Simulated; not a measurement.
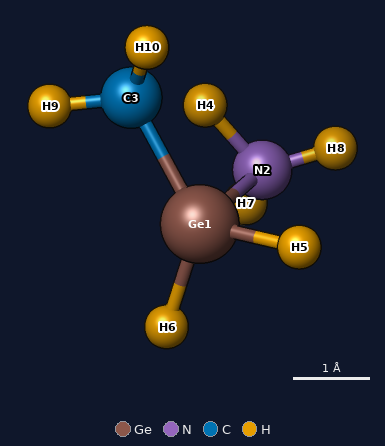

The structure as given in the input (ball-and-stick view, seen at a tilt; atoms are numbered from 1 in the order of the input). Sticks mark near contacts. Bond lengths as drawn: C–Ge 1.91 Å, C–H 1.09 Å, Ge–H 1.53 Å, Ge–N 2.10 Å and H–N 1.01 to 1.19 Å.

## Run report: CH7GeN, geometry relaxation

- system: CH7GeN
- method: RKS PBE0-D4/def2-SVP

The input holds or restrains some coordinates. Figures and captions count atoms from 1; the log counts them from 0 in places.

## Log
```
Functional definition: PBE0
  name "PBE0"
  cite "Adamo & Barone, J. Chem. Phys. 110, 6158 (1999) doi:10.1063/1.478522"
  cite "Perdew, Burke & Ernzerhof, Phys. Rev. Lett. 77, 3865 (1996) doi:10.1103/PhysRevLett.77.3865"
  parent pbe
  parameter a = 0.25
  parameter kappa = 0.804
  parameter beta = 0.06672455060314922
  exchange = (1 - a)*pbe_x(kappa = kappa, mu = beta*pi^2/3) + a*exact_x
  correlation = pbe_c(beta = beta)
1052 factors; integrals over basis functions are off by at most 5.2e-4 eV
mean field evaluation 1: about -59128.8126 eV, gradient 6.2e1 eV
mean field evaluation 2: about -59107.4580 eV, gradient 9.9e1 eV
mean field evaluation 4: about -59137.6653 eV, gradient 6.9e0 eV
mean field evaluation 8: about -59137.7850 eV, gradient 3.7e-1 eV
mean field evaluation 16: about -59137.7854 eV, gradient 1.3e-5 eV
mean field -59137.78541255 eV, -2173.2735288804 hartree, gradient 1.3e-5 eV, S^2 0.000000; 0 other end points of the search recorded, 0 dependent functions left out
the calculation of the forces begins
reference -59137.78543863 eV, -2173.2735298389 hartree; 26, 26 occupied and 69, 69 virtual orbitals, 1052 factors
relax step   1: F+E_penalty+E_count = -59137.92299031 eV  Δ(F+E_penalty+E_count) = +0.000e0 eV  max|allowed force component| = 4.637e-1 eV/Å  Δτ_max = 0.0000 Å  (27 SCF iters, accepted)
  distance N 1 - H 3 held at 1.190424 Å   reaction = +3.6720e-1 eV/Å
  distance Ge 0 - N 1 held at 2.101604 Å   reaction = +7.4649e-1 eV/Å
  distance C 2 - H 3 held at 1.638359 Å   reaction = -8.2783e-2 eV/Å
these checks for a lower state are left out or cut short: starts, cluster_reference, orbital_swaps, neighbouring_geometries, increment
1052 factors; integrals over basis functions are off by at most 5.5e-4 eV
mean field -59137.85895424 eV, -2173.2762314876 hartree, gradient 1.1e-5 eV, S^2 0.000000; 0 other end points of the search recorded, 0 dependent functions left out
the calculation of the forces begins
reference -59137.85898048 eV, -2173.2762324522 hartree; 26, 26 occupied and 69, 69 virtual orbitals, 1052 factors
relax step   2: F+E_penalty+E_count = -59137.99520700 eV  Δ(F+E_penalty+E_count) = -7.222e-2 eV  max|allowed force component| = 5.930e-1 eV/Å  Δτ_max = 0.1394 Å  (29 SCF iters, accepted)
  distance N 1 - H 3 held at 1.190424 Å   reaction = -9.8597e-2 eV/Å
  distance Ge 0 - N 1 held at 2.101604 Å   reaction = +3.8319e-1 eV/Å
  distance C 2 - H 3 held at 1.638359 Å   reaction = -1.6106e-1 eV/Å
these checks for a lower state are left out or cut short: starts, cluster_reference, orbital_swaps, neighbouring_geometries, increment
1052 factors; integrals over basis functions are off by at most 5.7e-4 eV
mean field -59137.89194296 eV, -2173.2774438010 hartree, gradient 5.0e-5 eV, S^2 0.000000; 0 other end points of the search recorded, 0 dependent functions left out
the calculation of the forces begins
reference -59137.89196923 eV, -2173.2774447664 hartree; 26, 26 occupied and 69, 69 virtual orbitals, 1052 factors
relax step   3: F+E_penalty+E_count = -59138.02905608 eV  Δ(F+E_penalty+E_count) = -3.385e-2 eV  max|allowed force component| = 1.007e-1 eV/Å  Δτ_max = 0.0517 Å  (25 SCF iters, accepted)
  distance N 1 - H 3 held at 1.190424 Å   reaction = -1.2174e-1 eV/Å
  distance Ge 0 - N 1 held at 2.101604 Å   reaction = +4.7918e-1 eV/Å
  distance C 2 - H 3 held at 1.638359 Å   reaction = -2.3942e-1 eV/Å
these checks for a lower state are left out or cut short: starts, cluster_reference, orbital_swaps, neighbouring_geometries, increment
1052 factors; integrals over basis functions are off by at most 5.7e-4 eV
mean field evaluation 32: about -59137.8935 eV, gradient 5.3e-1 eV
mean field -59137.89407813 eV, -2173.2775222671 hartree, gradient 1.3e-5 eV, S^2 0.000000; 0 other end points of the search recorded, 0 dependent functions left out
the calculation of the forces begins
reference -59137.89410443 eV, -2173.2775232334 hartree; 26, 26 occupied and 69, 69 virtual orbitals, 1052 factors
relax step   4: F+E_penalty+E_count = -59138.03123108 eV  Δ(F+E_penalty+E_count) = -2.175e-3 eV  max|allowed force component| = 4.482e-2 eV/Å  Δτ_max = 0.0086 Å  (25 SCF iters, accepted)
  distance N 1 - H 3 held at 1.190424 Å   reaction = -1.0801e-1 eV/Å
  distance Ge 0 - N 1 held at 2.101604 Å   reaction = +4.8467e-1 eV/Å
  distance C 2 - H 3 held at 1.638359 Å   reaction = -2.4339e-1 eV/Å
these checks for a lower state are left out or cut short: starts, cluster_reference, orbital_swaps, neighbouring_geometries, increment
1052 factors; integrals over basis functions are off by at most 5.8e-4 eV
mean field -59137.89481342 eV, -2173.2775492885 hartree, gradient 1.3e-5 eV, S^2 0.000000; 0 other end points of the search recorded, 0 dependent functions left out
the calculation of the forces begins
reference -59137.89483974 eV, -2173.2775502556 hartree; 26, 26 occupied and 69, 69 virtual orbitals, 1052 factors
relax step   5: F+E_penalty+E_count = -59138.03200603 eV  Δ(F+E_penalty+E_count) = -7.749e-4 eV  max|allowed force component| = 2.576e-2 eV/Å  Δτ_max = 0.0072 Å  (24 SCF iters, accepted)
  distance N 1 - H 3 held at 1.190424 Å   reaction = -1.0199e-1 eV/Å
  distance Ge 0 - N 1 held at 2.101604 Å   reaction = +4.8285e-1 eV/Å
  distance C 2 - H 3 held at 1.638359 Å   reaction = -2.3056e-1 eV/Å
```

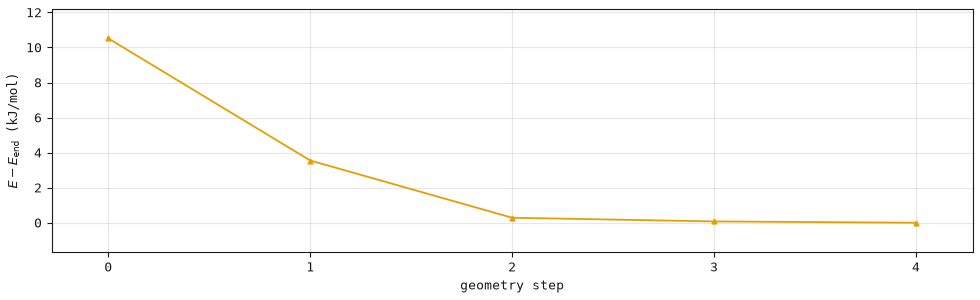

Progress of the restrained relaxation, step by step (the first geometry is step 0 here and step 1 in the log).

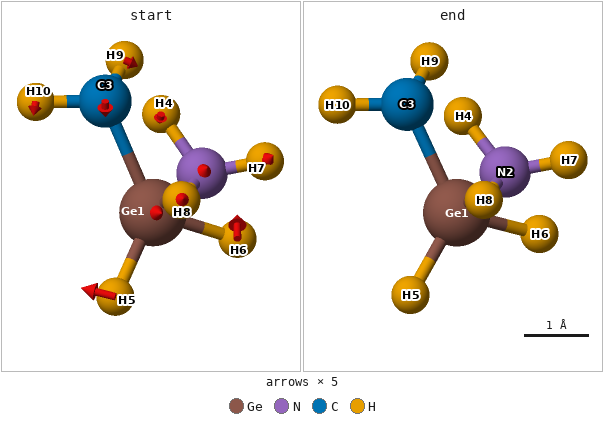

Before (left) and after (right) the restrained relaxation, at one scale (ball-and-stick view, seen at a tilt). The red arrows give the displacements, magnified 5 times. The energy falls by 10.5 kJ/mol in 4 geometry steps. The largest force component left free by the constraints goes from 0.46 to 0.026 eV/Å. The largest moves after the best rigid fit, 0.11 Å, are those of H5 and H6. By element the largest moves are H 0.11 Å, C 0.06 Å, Ge 0.06 Å, N 0.05 Å. Distances before and after: Ge1–C3 1.913 → 1.877 Å, Ge1–H5 1.529 → 1.543 Å, C3–H10 1.092 → 1.101 Å, N2–H7 1.014 → 1.022 Å. Among the angles that change: H5–Ge1–H6 103.4° → 110.3°, C3–Ge1–H5 128.5° → 124.1°, C3–Ge1–H6 128.1° → 124.0°. (Atoms are counted from 1 in the order of the input.)

```
1052 factors; integrals over basis functions are off by at most 5.8e-4 eV
mean field -59137.89481342 eV, -2173.2775492885 hartree, gradient 1.3e-5 eV, S^2 0.000000; 1 other end points of the search recorded, 0 dependent functions left out
the calculation of the forces begins
reference -59137.89483974 eV, -2173.2775502556 hartree; 26, 26 occupied and 69, 69 virtual orbitals, 1052 factors
Total energy: -59138.03203234 eV, -2173.2825919907 hartree
Atom 0 at    -0.721568     0.119931     0.699890 Å, force     0.477723    -0.057965    -0.068895 eV/Å
Atom 1 at     1.324042    -0.130042     0.287902 Å, force    -0.418014     0.056076     0.182839 eV/Å
Atom 2 at    -0.832113     0.024764    -1.171552 Å, force    -0.225123     0.021738    -0.074701 eV/Å
Atom 3 at     0.744269    -0.127032    -0.751793 Å, force     0.163496    -0.019058    -0.024758 eV/Å
Atom 4 at    -0.705483     1.439591     1.499644 Å, force    -0.001916    -0.005922    -0.008626 eV/Å
Atom 5 at    -0.984606    -1.074487     1.640807 Å, force    -0.000538     0.005580    -0.007947 eV/Å
Atom 6 at     1.785521    -1.003847     0.548765 Å, force    -0.004886     0.001984    -0.003888 eV/Å
Atom 7 at     1.967214     0.647143     0.451802 Å, force    -0.005024    -0.001396    -0.003512 eV/Å
Atom 8 at    -1.390677    -0.845057    -1.551327 Å, force     0.008645     0.008252     0.004615 eV/Å
Atom 9 at    -1.186600     0.949037    -1.654139 Å, force     0.005636    -0.009288     0.004872 eV/Å
Dipole moment:     0.436689    -0.025371     0.389373 e Å
```

## Trajectory as extended XYZ (Å, eV, eV/Å), 5 frames, from step=1 to step=5
```
10
Properties=species:S:1:pos:R:3:forces:R:3 step=1 energy=-59137.92299
Ge   -0.7754    0.1254    0.6894    1.1500  -0.1602  -0.5202
N     1.2751   -0.1232    0.3016   -0.4187   0.0280  -0.3650
C    -0.7949    0.0159   -1.2206   -0.3768   0.0738   0.4267
H     0.7756   -0.1346   -0.7789    0.0185   0.0258   0.4989
H    -0.6499    1.3689    1.5708   -0.1830   0.4376  -0.0538
H    -0.9137   -1.0123    1.7015   -0.2764  -0.3912  -0.0035
H     1.7473   -0.9831    0.5568    0.0989  -0.3655   0.1497
H     1.9242    0.6398    0.4571    0.1762   0.3482   0.1062
H    -1.3979   -0.8164   -1.5888   -0.1452  -0.4277  -0.0960
H    -1.1904    0.9196   -1.6889   -0.0436   0.4310  -0.1430
10
Properties=species:S:1:pos:R:3:forces:R:3 step=2 energy=-59137.99521
Ge   -0.7031    0.1177    0.6989    0.1105  -0.0196  -0.1199
N     1.3469   -0.1308    0.3084   -0.5862   0.0679   0.1079
C    -0.8256    0.0214   -1.1975   -0.1469   0.0533   0.5451
H     0.7320   -0.1252   -0.7109    0.4069  -0.0694  -0.4275
H    -0.7259    1.4564    1.4933    0.0693  -0.2158  -0.0863
H    -1.0088   -1.0887    1.6341    0.1150   0.1849  -0.1059
H     1.8222   -1.0041    0.5449   -0.1101  -0.0123   0.0087
H     2.0021    0.6417    0.4448   -0.1051   0.0369   0.0068
H    -1.4240   -0.8316   -1.5571    0.1170  -0.0749   0.0403
H    -1.2158    0.9433   -1.6589    0.1295   0.0490   0.0308
10
Properties=species:S:1:pos:R:3:forces:R:3 step=3 energy=-59138.02906
Ge   -0.7199    0.1200    0.7050    0.4828  -0.0669  -0.1880
N     1.3246   -0.1298    0.2875   -0.3723   0.0529   0.1982
C    -0.8220    0.0225   -1.1778   -0.3105   0.0395   0.0285
H     0.7542   -0.1298   -0.7574    0.1008  -0.0101   0.0091
H    -0.7126    1.4473    1.5040    0.0131  -0.1007  -0.0444
H    -0.9932   -1.0810    1.6444    0.0340   0.0906  -0.0525
H     1.7900   -1.0018    0.5485   -0.0259  -0.0009   0.0011
H     1.9704    0.6461    0.4495   -0.0255   0.0054   0.0007
H    -1.3998   -0.8402   -1.5505    0.0551   0.0155   0.0233
H    -1.1917    0.9468   -1.6531    0.0485  -0.0252   0.0240
10
Properties=species:S:1:pos:R:3:forces:R:3 step=4 energy=-59138.03123
Ge   -0.7222    0.1200    0.7011    0.4969  -0.0633  -0.1137
N     1.3233   -0.1297    0.2882   -0.3923   0.0536   0.1809
C    -0.8268    0.0234   -1.1762   -0.2785   0.0321  -0.0253
H     0.7491   -0.1286   -0.7545    0.1395  -0.0151  -0.0024
H    -0.7064    1.4415    1.5034   -0.0024  -0.0448  -0.0313
H    -0.9859   -1.0765    1.6438    0.0071   0.0410  -0.0341
H     1.7868   -1.0024    0.5499   -0.0175   0.0009  -0.0030
H     1.9677    0.6468    0.4516   -0.0176   0.0019  -0.0029
H    -1.3961   -0.8424   -1.5523    0.0350   0.0135   0.0154
H    -1.1895    0.9478   -1.6550    0.0297  -0.0197   0.0163
10
Properties=species:S:1:pos:R:3:forces:R:3 step=5 energy=-59138.03201
Ge   -0.7216    0.1199    0.6999    0.4777  -0.0580  -0.0689
N     1.3240   -0.1300    0.2879   -0.4180   0.0561   0.1828
C    -0.8321    0.0248   -1.1716   -0.2251   0.0217  -0.0747
H     0.7443   -0.1270   -0.7518    0.1635  -0.0191  -0.0248
H    -0.7055    1.4396    1.4996   -0.0019  -0.0059  -0.0086
H    -0.9846   -1.0745    1.6408   -0.0005   0.0056  -0.0079
H     1.7855   -1.0038    0.5488   -0.0049   0.0020  -0.0039
H     1.9672    0.6471    0.4518   -0.0050  -0.0014  -0.0035
H    -1.3907   -0.8451   -1.5513    0.0086   0.0083   0.0046
H    -1.1866    0.9490   -1.6541    0.0056  -0.0093   0.0049
```

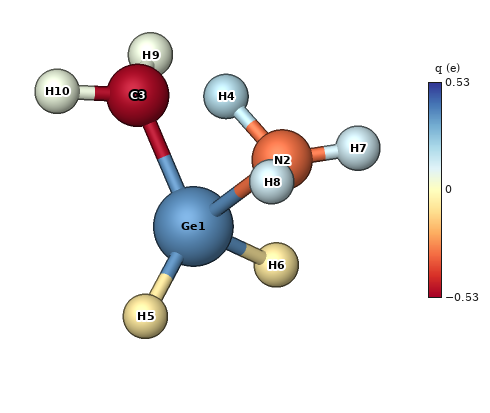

Mulliken charges, as the colour of each atom (ball-and-stick view, seen at a tilt; atoms are numbered from 1 in the order of the input). By element: Ge +0.37, N −0.31, C −0.50 and H −0.07 to +0.19 e.

This output came from the following input.

## The input
```yaml
crystal:
  periodic: [false, false, false]
  atoms:
    - {symbol: Ge, position_ang: [-0.775400, 0.125400, 0.689400]}
    - {symbol: N, position_ang: [1.275100, -0.123200, 0.301600]}
    - {symbol: C, position_ang: [-0.794900, 0.015900, -1.220600]}
    - {symbol: H, position_ang: [0.775600, -0.134600, -0.778900]}
    - {symbol: H, position_ang: [-0.649900, 1.368900, 1.570800]}
    - {symbol: H, position_ang: [-0.913700, -1.012300, 1.701500]}
    - {symbol: H, position_ang: [1.747300, -0.983100, 0.556800]}
    - {symbol: H, position_ang: [1.924200, 0.639800, 0.457100]}
    - {symbol: H, position_ang: [-1.397900, -0.816400, -1.588800]}
    - {symbol: H, position_ang: [-1.190400, 0.919600, -1.688900]}
basis:
  gaussian: {orbitals: def2-SVP}
hamiltonian: {xc: pbe0, dispersion: d4}
relax: {f_tol: 0.04, max_steps: 150, escape_saddle: false, constraints: [{distance: [1, 3]}, {distance: [0, 1]}, {distance: [2, 3]}]}
```

Command:
```bash
dft run in.yaml --threads 4 --pin off --events-out ev --progress --plain --max-ram 9574MiB
```

## Results in brief

- outcome: converged under the restraints of the input
- total energy: −59138.0320 eV
- mean-field energy: −59137.8948 eV
- dispersion energy: −0.1372 eV
- SCF solution under orbital rotations: stable
- largest force (length of the vector) at the end, held atoms and coordinates included: 0.486 eV/Å
- dipole moment: 2.81 D
- hardware: 4 threads of Arm Neoverse V2, 23 GiB of memory available, shared host
- wall time: 7 s (CPU time 23 s)
- peak memory: 0.2 GiB
